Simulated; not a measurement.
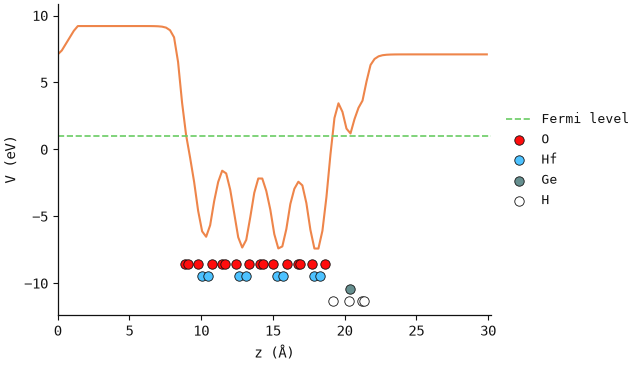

Plane-averaged electrostatic potential energy of an electron across the slab; circles at the bottom mark the heights of the atoms (positions after relaxation). System: a (001) slab cut from HfO$_{2}$ (P2_1/c), of composition Hf$_{8}$GeH$_{4}$O$_{16}$ (not the bulk's), ended by O planes, 29 atoms in the cell. Method: DFT PBE+D3(BJ), scalar-relativistic, plane waves, PAW, no spin polarisation, 3×3×1 k mesh, 420 eV cutoff, Gaussian smearing of 0.05 eV.

The work function is 6.08 eV at the right face and 8.20 eV at the left. The vacuum level is 2.12 eV higher at the left than at the right, so the slab carries a dipole along its normal; the ramp in the vacuum, at or near the edge of the plot, is the dipole correction that keeps each side flat. The outermost atoms are 12.5 Å apart, which leaves 17.7 Å of vacuum in a cell 30.2 Å high.

Spin-orbit coupling is left out, which matters for Hf.

The PBE+D3(BJ) relaxation behind this (29 atoms in its input) took 17 min (wall time) on 4 threads of Intel Xeon Platinum 8488C (Sapphire Rapids), with a peak memory of 3.2 GiB. The host was shared, so the time is rough. The program was a development build.
